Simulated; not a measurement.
# YAl₃ seen along its three axes

YAl₃, hexagonal, space group P6₃/mmc (No. 194), a = 6.238 Å and c = 4.553 Å. This is the relaxed structure, by PBEsol.

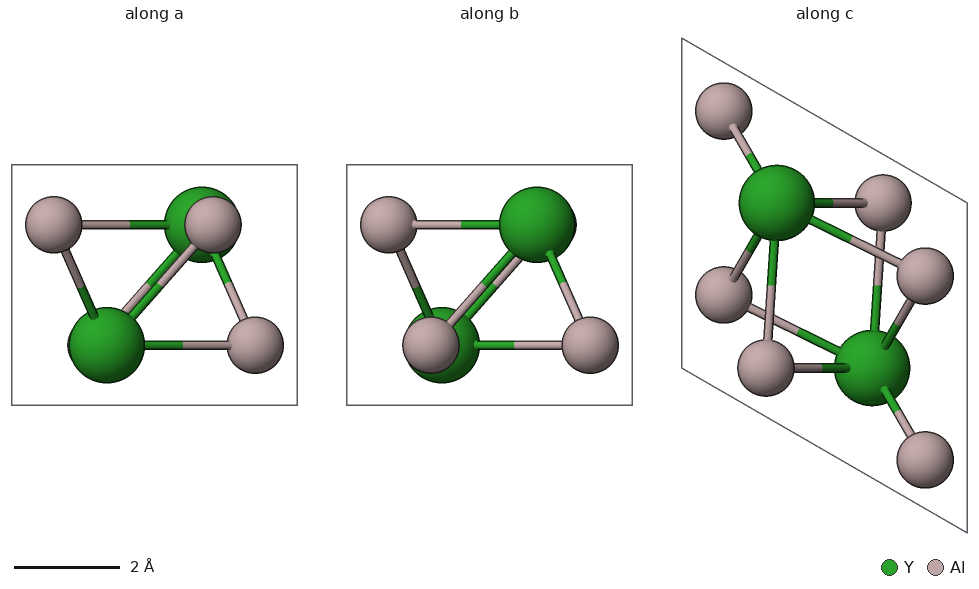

Down c the outline of the cell is a rhombus with angles of 60° and 120°, 6.24 Å on a side. The other two views show the cell's height c = 4.55 Å.

Whether YAl₃ takes this structure at room conditions isn't tested here.

The run (cell relaxation, PBEsol, YAl3, 8 atoms, k-mesh 7×7×9, cutoff 420 eV) took 56 s on 1 thread of Arm Neoverse V2, shared host.
